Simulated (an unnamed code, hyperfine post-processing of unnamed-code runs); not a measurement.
# Reading the 29Si spectrum of Na5Gd4Si4O16F

Calculated values: DFT, PBEsol+U, plane-wave PAW, default files (PAW set soft_2), collinear spin, scalar-relativistic (unnamed code), contact and point-dipole shifts scaled to 298 K with Θ = 0 K (a pure Curie law); spin-only moments, above the ordering temperature.

```xyz
30
Lattice="-5.9045 5.9045 2.7372 5.9045 -5.9045 2.7372 5.9045 5.9045 -2.7372" Properties=species:S:1:pos:R:3 pbc="T T T"
Gd    1.3655    2.1613   -0.1279
Gd    4.5390    3.7432    2.6094
Gd   -3.7432    4.5390    2.8651
Gd    9.6476    1.3655    0.1279
Si    2.9875    4.6730    0.0645
Si    2.9169    1.2314    2.8018
Si   -1.2314    2.9169    2.6727
Si    7.1359    2.9875   -0.0645
Na    0.0000    0.0000    2.7372
Na    1.0617    7.1679   -0.0781
Na    4.8428   -1.2635    2.6591
Na    1.2635    4.8428    2.8154
Na    4.6410    1.0617    0.0781
F     0.0000    0.0000    0.0000
O     3.4933    3.1313    0.3695
O     2.4112    2.7731    3.1067
O     3.1313    8.3157   -0.3695
O     2.7731   -2.4112    2.3678
O     3.4394    5.4879    1.4198
O     2.4650    0.4165    4.1571
O    -0.4165    2.4650    1.3174
O     6.3210    3.4394   -1.4198
O     3.7135    5.3176   -1.2573
O     2.1909    0.5869    1.4799
O    -0.5869    2.1909    3.9945
O     6.4913    3.7135    1.2573
O     1.3551    4.6064   -0.1125
O     4.5494    1.2981    2.6248
O    -1.2981    4.5494    2.8497
O     7.2025    1.3551    0.1125
```

29Si MAS at 11.7 T (99.0 MHz), 30 kHz, 298 K; contact and dipolar shift alone, no orbital or quadrupolar part; lines under 1.5 % of the strongest are left out. Lines of the NMR spectrum (strongest = 100):

| position (ppm) | intensity |
| --- | --- |
| -2567.7 | 2.0 |
| -2264.8 | 5.2 |
| -1961.9 | 11 |
| -1659.0 | 20 |
| -1356.1 | 28 |
| -1053.2 | 28 |
| -750.3 | 24 |
| -447.4 | 17 |
| -144.5 | 34 |
| 158.3 | 26 |
| 461.2 | 25 |
| 764.1 | 41 |
| 1067.0 | 33 |
| 1369.9 | 21 |
| 1672.8 | 50 |
| 1975.7 | 71 |
| 2278.6 | 100 |
| 2581.4 | 72 |
| 2884.3 | 26 |
| 3187.2 | 7.8 |
| 3490.1 | 2.3 |

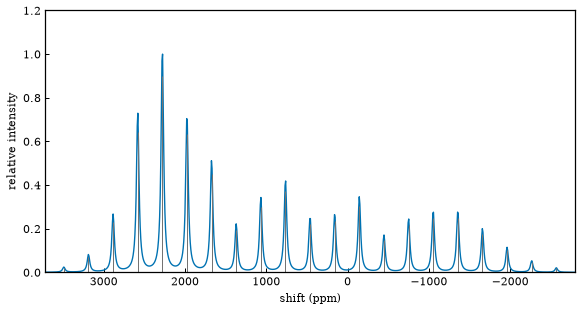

The NMR spectrum, broadened with Lorentzians of width 38 ppm; bars mark the lines.

Q: Find the isotropic shifts among the lines and assign them to the Si sites.

Sidebands are spaced by 303 ppm (the spinning rate over the resonance of 99.0 MHz). An isotropic line need not be the tallest: it is the area-weighted centre of its own family of sidebands, and the one that stays put when the rate is changed. Isotropic shifts: 1067 ppm for atom 5 and the 3 atoms equivalent to it (5 Gd through links of 92 to 100° (4), 116° (1), 142° (1) and 159° (1)), reduced anisotropy -3243 ppm.

Measured cost: 1.7 min on 4 threads of Intel Xeon 6975P-C (Granite Rapids), shared host (unnamed code, SCF and fields at the nuclei, PBEsol+U, spin-polarised, Na5Gd4Si4O16F, 30 atoms, k-mesh 5×5×5, cutoff 420 eV).

[Logs are printed without paths, hosts, clocks, repeated set-up lines and the standing remarks that a program may print on its own settings, such as how far it seeks lower states.]

[Hosts, paths, dates, database ids (printed as entryN), source tags and the programs' standing remarks are cut or masked in the printed files.]
